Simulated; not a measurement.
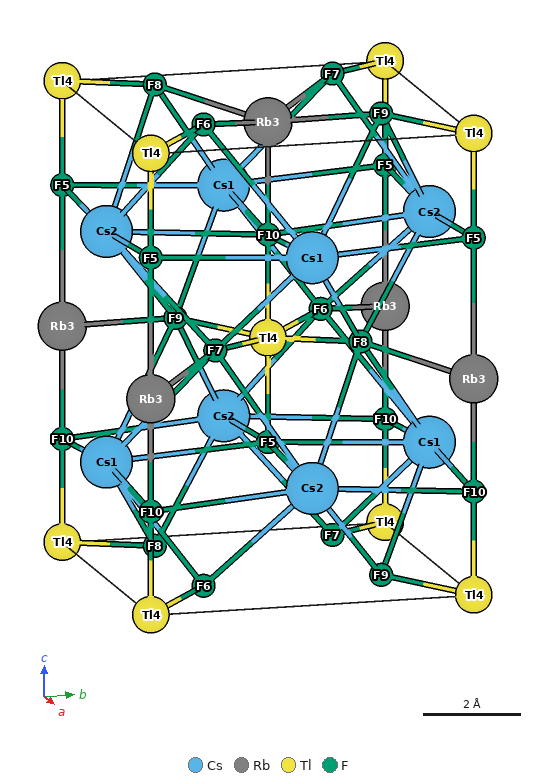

Fig. 1: The input geometry of the first run (ball-and-stick view of the cell 2 times as large as that of the calculation, set on its symmetry axes, seen slightly off an axis; atoms are numbered from 1 in the order of the input). An atom can appear more than once, as a periodic image.

## Two runs on Cs2RbTlF6

System: Cs2RbTlF6 (I4mm, 10 atoms in the cell).
Method of the first run: DFT PBE, scalar-relativistic, plane waves, PAW, no spin polarisation.

The structure derives from a Materials Project entry. Text and figures count atoms from 1; the logs count them from 0 in places.

### Input file, the first run
```yaml
crystal:
  lattice:
    - [0.0, 4.8950217214, 4.8950217214]
    - [4.8950217214, 0.0, 4.8950217214]
    - [4.8950217214, 4.8950217214, 0.0]
  atoms:
    - { symbol: Cs, position: [0.2465832047, 0.2534167953, 0.2534167953] }
    - { symbol: Cs, position: [0.7465832047, 0.7534167953, 0.7534167953] }
    - { symbol: Rb, position: [0.5306433778, 0.4693566222, 0.4693566222] }
    - { symbol: Tl, position: [-0.001348158, 0.001348158, 0.001348158] }
    - { symbol: F, position: [0.224791601, 0.775208399, 0.775208399] }
    - { symbol: F, position: [0.2059524008, 0.7940475992, 0.243694056] }
    - { symbol: F, position: [0.756305944, 0.243694056, 0.7940475992] }
    - { symbol: F, position: [0.756305944, 0.7940475992, 0.243694056] }
    - { symbol: F, position: [0.2059524008, 0.243694056, 0.7940475992] }
    - { symbol: F, position: [0.7751451442, 0.2248548558, 0.2248548558] }
basis:
  ecutwfc: 420
kpoints:
  mp_grid: { grid: [4, 4, 4] }
hamiltonian:
  xc: pbe
scf:
  occupations: { method: gaussian, width: 0.05 }
output:
  forces: true
  stress: true
  eigenvalues: true
```

Launched with:
```bash
dft run input.yaml --threads 2 --pin off --max-ram 5120MiB --backend cpu --events-out ev --progress --plain --runs-dir out
```

Hardware: 2 threads of Arm Neoverse V1, 16 GiB of memory available, shared host.

### Output, shortened to warnings, some set-up lines, iterations and results (the first run)
```
Basis set: ecut = 420 eV, 4621 PW (Γ), exchange–correlation on 96×96×96 points (8 copies of the dense FFT grid, shifted against one another)
Symmetry: 8 space group operations
k-points: 13 of 64 (time reversal used)
Initial density: superposition of atomic densities (neutral atoms: chi_scale 0, normalization atom), corrected by the library's trained network
[...]
SCF iter   1: F=—  HF=-30910.706464 eV  |F-HF|=—  |Δ(HF+E_count)|=         —  Δρ=7.53e-4  dr2=8.19e-4  ethr=1.77e-3  ⟨swp⟩=7.9  Hψ=3157  notcnv=0  defer=14
SCF iter   2: F=—  HF=-30910.707382 eV  |F-HF|=—  |Δ(HF+E_count)|=   9.17e-4  Δρ=3.66e-4  dr2=1.85e-4  ethr=9.99e-7  ⟨swp⟩=2.2  Hψ=1308  notcnv=0  defer=32
SCF iter   3: F=—  HF=-30910.707627 eV  |F-HF|=—  |Δ(HF+E_count)|=   2.45e-4  Δρ=2.16e-4  dr2=8.34e-5  ethr=2.25e-7  ⟨swp⟩=2.0  Hψ=1128  notcnv=0  defer=16
SCF iter   4: F=—  HF=-30910.707512 eV  |F-HF|=—  |Δ(HF+E_count)|=   1.15e-4  Δρ=4.49e-5  dr2=5.71e-6  ethr=1.02e-7  ⟨swp⟩=2.0  Hψ=1094  notcnv=0  defer=16
SCF iter   5: F=—  HF=-30910.707517 eV  |F-HF|=—  |Δ(HF+E_count)|=   5.41e-6  Δρ=2.40e-5  dr2=1.17e-6  ethr=6.96e-9  ⟨swp⟩=2.0  Hψ=1087  notcnv=0  defer=16
SCF iter   6: F=—  HF=-30910.707518 eV  |F-HF|=—  |Δ(HF+E_count)|=   8.36e-7  Δρ=1.99e-5  dr2=6.92e-7  ethr=1.42e-9  ⟨swp⟩=2.0  Hψ=1128  notcnv=0  defer=16
SCF iter   7: F=-30910.707518 eV  HF=-30910.707518 eV  |F-HF|=2.16e-8  |Δ(HF+E_count)|=   4.80e-8  Δρ=2.97e-6  dr2=2.25e-8  ethr=1.22e-10  ⟨swp⟩=8.7  Hψ=3340  notcnv=0
SCF 1 converged in 7 iterations: F = -30910.707518 eV  dr2 = 2.25e-8
SCF converged after 7 iterations
Free energy (F): -30910.707518 eV
Harris-Foulkes:  -30910.707518 eV  (|F-HF|=2.16e-8)
Internal energy: -30910.707518 eV  (E = F + TS)
E sigma→0 (E₀):  -30910.707518 eV
Fermi energy:    3.467146 eV
--- Per-component energies (eV) ---
  E_band       = -437.454752
  E_kinetic    = 2057.390939
  E_local      = -6725.319194  (includes V_loc(G=0)·N_el)
  E_nonlocal   = 993.937744
  E_hartree    = 2572.562432
  E_xc         = -1185.759256
  E_vxc        = -1142.293400  (∫ρ·V_xc dr)
  E_paw        = -24130.717398  (= ΣΔE_a)
  E_vpaw       = -766.305625  (= ΣTr[D̂ρ^β])
  E_aug_tail   = 0.012288  (compensation charges beyond the density's cutoff)
  E_ewald      = -4492.815071
  E_smearing   = -0.000000  (= −TS)
  E_closure    = 0.000000  (closes the sum)
  Σ components = -30910.707518   (vs F -30910.707518, Δ=0.00e0)
--- Forces (eV/Å), atoms counted from 1 ---
  atom   1  Cs    -0.17243006    -0.00000000    -0.00000000
  atom   2  Cs    -0.17243006     0.00000000     0.00000000
  atom   3  Rb     1.31193600     0.00000000     0.00000000
  atom   4  Tl    -0.10164537     0.00000000     0.00000000
  atom   5  F      0.22505248    -0.00000000     0.00000000
  atom   6  F     -0.15086927     0.01456721    -0.00000000
  atom   7  F     -0.15086927    -0.01456721     0.00000000
  atom   8  F     -0.15086927    -0.00000000    -0.01456721
  atom   9  F     -0.15086927    -0.00000000     0.01456721
  atom  10  F     -0.48706988     0.00000000     0.00000000
  max |Σ_I F_I| component: 6.40e-5 eV/Å
--- Stress (GPa, compression-positive) ---
        0.974987       0.000000       0.000000
        0.000000      -0.239383       0.000000
        0.000000       0.000000      -0.239383
  P = ⅓ Tr σ = 0.1654 GPa (1.654 kbar)
```

The input of the second run differs as follows (lines with − go, lines with + come):
```diff
-    - { symbol: Cs, position: [0.2465832047, 0.2534167953, 0.2534167953] }
-    - { symbol: Cs, position: [0.7465832047, 0.7534167953, 0.7534167953] }
-    - { symbol: Rb, position: [0.5306433778, 0.4693566222, 0.4693566222] }
-    - { symbol: Tl, position: [-0.001348158, 0.001348158, 0.001348158] }
-    - { symbol: F, position: [0.224791601, 0.775208399, 0.775208399] }
-    - { symbol: F, position: [0.2059524008, 0.7940475992, 0.243694056] }
-    - { symbol: F, position: [0.756305944, 0.243694056, 0.7940475992] }
-    - { symbol: F, position: [0.756305944, 0.7940475992, 0.243694056] }
-    - { symbol: F, position: [0.2059524008, 0.243694056, 0.7940475992] }
-    - { symbol: F, position: [0.7751451442, 0.2248548558, 0.2248548558] }
+    - { symbol: Cs, position: [0.2482916023, 0.2517083977, 0.2517083977] }
+    - { symbol: Cs, position: [0.7482916023, 0.7517083977, 0.7517083977] }
+    - { symbol: Rb, position: [0.5153216889, 0.4846783111, 0.4846783111] }
+    - { symbol: Tl, position: [-0.000674079, 0.000674079, 0.000674079] }
+    - { symbol: F, position: [0.2248074147, 0.7751925853, 0.7751925853] }
+    - { symbol: F, position: [0.2153878146, 0.7846121854, 0.2342586422] }
+    - { symbol: F, position: [0.7657413578, 0.2342586422, 0.7846121854] }
+    - { symbol: F, position: [0.7657413578, 0.7846121854, 0.2342586422] }
+    - { symbol: F, position: [0.2153878146, 0.2342586422, 0.7846121854] }
+    - { symbol: F, position: [0.7751609579, 0.2248390421, 0.2248390421] }
+  write_density: true
+  write_potential: true
+  elf: true
+  volumetric_format: npy
```

Predict how the results change.

With the same functional and potentials, the second run lies 18.0 meV per atom lower. The gap on the mesh goes from 3.68 to 3.73 eV. The largest force goes from 1.312 to 0.539 eV/Å. The SCF takes 6 iterations against 7.

### Output, shortened to warnings, some set-up lines, iterations and results (the second run)
```
Basis set: ecut = 420 eV, 4621 PW (Γ), exchange–correlation on 96×96×96 points (8 copies of the dense FFT grid, shifted against one another)
Symmetry: 8 space group operations
k-points: 13 of 64 (time reversal used)
Initial density: superposition of atomic densities (neutral atoms: chi_scale 0, normalization atom), corrected by the library's trained network
[...]
SCF iter   1: F=—  HF=-30910.886253 eV  |F-HF|=—  |Δ(HF+E_count)|=         —  Δρ=7.18e-4  dr2=6.41e-4  ethr=1.77e-3  ⟨swp⟩=7.8  Hψ=3145  notcnv=0  defer=9
SCF iter   2: F=—  HF=-30910.887157 eV  |F-HF|=—  |Δ(HF+E_count)|=   9.04e-4  Δρ=3.27e-4  dr2=1.28e-4  ethr=7.82e-7  ⟨swp⟩=2.8  Hψ=1341  notcnv=0  defer=32
SCF iter   3: F=—  HF=-30910.887415 eV  |F-HF|=—  |Δ(HF+E_count)|=   2.58e-4  Δρ=1.50e-4  dr2=4.03e-5  ethr=1.56e-7  ⟨swp⟩=2.0  Hψ=1114  notcnv=0  defer=32
SCF iter   4: F=—  HF=-30910.887290 eV  |F-HF|=—  |Δ(HF+E_count)|=   1.24e-4  Δρ=4.51e-5  dr2=4.56e-6  ethr=4.91e-8  ⟨swp⟩=2.0  Hψ=1126  notcnv=0  defer=32
SCF iter   5: F=—  HF=-30910.887294 eV  |F-HF|=—  |Δ(HF+E_count)|=   3.31e-6  Δρ=1.38e-5  dr2=6.21e-7  ethr=5.56e-9  ⟨swp⟩=2.0  Hψ=997  notcnv=0  defer=32
SCF iter   6: F=-30910.887295 eV  HF=-30910.887295 eV  |F-HF|=1.13e-8  |Δ(HF+E_count)|=   9.64e-7  Δρ=3.81e-6  dr2=3.19e-8  ethr=1.22e-10  ⟨swp⟩=13.5  Hψ=5535  notcnv=0
SCF 1 converged in 6 iterations: F = -30910.887295 eV  dr2 = 3.19e-8
SCF converged after 6 iterations
Free energy (F): -30910.887295 eV
Harris-Foulkes:  -30910.887295 eV  (|F-HF|=1.13e-8)
Internal energy: -30910.887295 eV  (E = F + TS)
E sigma→0 (E₀):  -30910.887295 eV
Fermi energy:    3.497260 eV
--- Per-component energies (eV) ---
  E_band       = -437.536701
  E_kinetic    = 2057.231622
  E_local      = -6721.476184  (includes V_loc(G=0)·N_el)
  E_nonlocal   = 993.911328
  E_hartree    = 2570.708078
  E_xc         = -1185.684684
  E_vxc        = -1142.192777  (∫ρ·V_xc dr)
  E_paw        = -24130.808344  (= ΣΔE_a)
  E_vpaw       = -766.445716  (= ΣTr[D̂ρ^β])
  E_aug_tail   = 0.012328  (compensation charges beyond the density's cutoff)
  E_ewald      = -4494.781439
  E_smearing   = -0.000000  (= −TS)
  E_closure    = -0.000000  (closes the sum)
  Σ components = -30910.887295   (vs F -30910.887295, Δ=0.00e0)
--- Forces (eV/Å), atoms counted from 1 ---
  atom   1  Cs    -0.08684167     0.00000000    -0.00000000
  atom   2  Cs    -0.08684167     0.00000000     0.00000000
  atom   3  Rb     0.53945572     0.00000000    -0.00000000
  atom   4  Tl    -0.05206090     0.00000000     0.00000000
  atom   5  F      0.06749899    -0.00000000     0.00000000
  atom   6  F     -0.07055818     0.00468514     0.00000000
  atom   7  F     -0.07055818    -0.00468514    -0.00000000
  atom   8  F     -0.07055818    -0.00000000    -0.00468514
  atom   9  F     -0.07055818    -0.00000000     0.00468514
  atom  10  F     -0.09901166     0.00000000    -0.00000000
  max |Σ_I F_I| component: 3.39e-5 eV/Å
--- Stress (GPa, compression-positive) ---
        0.236984       0.000000      -0.000000
        0.000000      -0.062297       0.000000
        0.000000       0.000000      -0.062297
  P = ⅓ Tr σ = 0.0375 GPa (0.375 kbar)
```

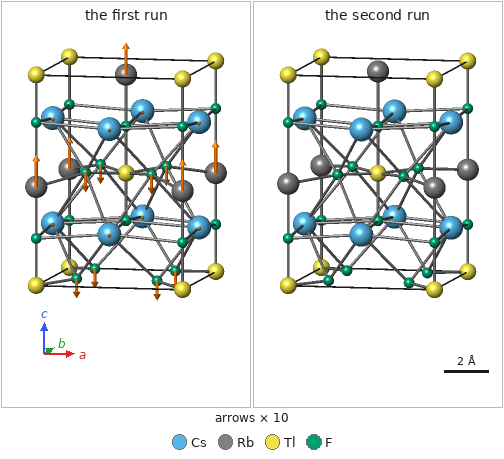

Fig. 2: The two input geometries at one scale (ball-and-stick view of the cell 2 times as large as that of the calculation, set on its symmetry axes, seen slightly off an axis). The orange arrows on the first give the shifts of the atoms relative to the cell, magnified 10 times. The Rb atom moves most: 0.15 Å. By element the largest moves are Rb 0.15 Å, F 0.09 Å, Cs 0.02 Å, Tl 0.01 Å. The cell stays as it was. Among the contacts that change: F–Rb 2.394 → 2.544 Å, F–Rb 2.994 → 2.844 Å, Cs–F 3.578 → 3.524 Å, Cs–F 3.365 → 3.417 Å.

### The two runs side by side

```tsv
quantity	the first run	the second run
outcome	converged	converged
free energy per atom (eV)	−3091.0708	−3091.0887
gap on the mesh (eV)	3.68	3.73
pressure (GPa)	0.17	0.04
largest force (eV/Å)	1.312	0.539
SCF iterations	7	6
irreducible k-points	13	13
plane waves at Γ	4621	4621
wall time (shared host)	7.2 s	9.2 s
```

For both runs: Spin–orbit coupling is left out, which matters for Tl.
